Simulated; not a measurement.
# Band structure of Ti₂CF₂

A single layer of Ti₂CF₂ with a hexagonal cell, 4.8 Å from its lowest to its highest nuclei, a = 3.053 Å in the plane. The plot shows bands computed with PBE (a plane-wave cutoff of 420 eV and 10 × 10 × 1 k-points). Zero is the Fermi level.

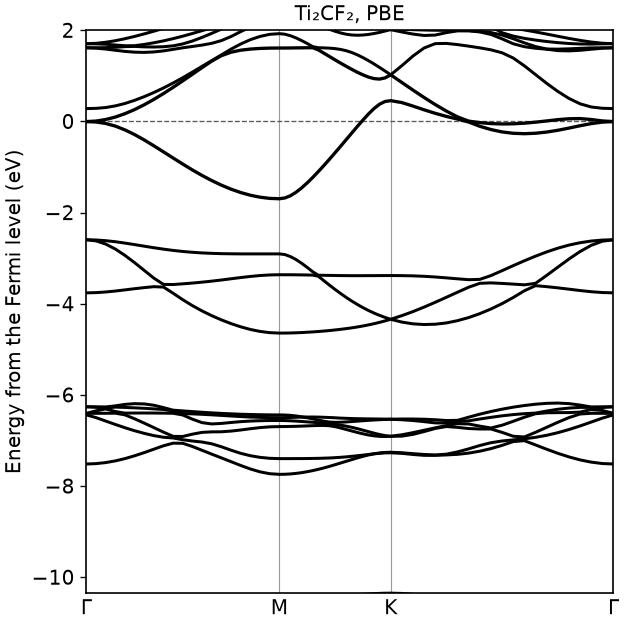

Two bands cross the Fermi level on these lines, so there is no gap. The lowest of them runs from −1.70 eV at M to 0.45 eV at K. Another, higher up, runs from −0.06 eV between K and Γ (about 50 % of the way from K) to 1.61 eV between M and K (about 25 % of the way from M).

Run time: 2 s on 4 threads of AMD EPYC 7R13 (Zen 3), shared host (SCF and bands, PBE, Ti2CF2, 5 atoms, k-mesh 10×10×1, cutoff 420 eV).
